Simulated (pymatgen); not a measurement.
# How thermal motion changes the powder pattern of BaZnBO₃F

BaZnBO₃F, hexagonal, space group P6̄ (No. 174), a = 5.066 Å and c = 4.280 Å. The lines were computed for Cu Kα radiation (1.5418 Å) by kinematic theory, once with the atoms at rest and then with B factors that average 1.38 Å², 2.76 Å² and 5.53 Å². Each pattern is scaled to its strongest line; the right panel compares each line with its height for atoms at rest, relative to the line at the lowest angle.

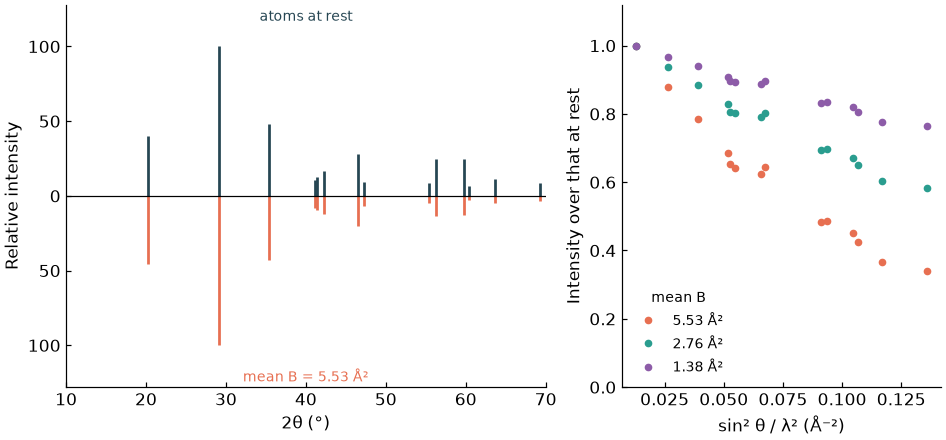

Thermal motion leaves every line where it is and weakens it by exp(−2B sin² θ/λ²), the more the higher the angle. (103) at 69.25°, the line at the highest angle that all runs share, keeps 34 % of its intensity when B averages 5.53 Å², measured against (100) at 20.24°. The formula with that mean B gives 26 %. The difference comes from the atoms' unlike B factors, which weigh differently in each line.

Run times and hardware (pymatgen, X-ray powder pattern, BaZnBO3F): 4 runs, 1.1 to 1.2 s each, on 1 thread of Arm Neoverse V2, shared host.
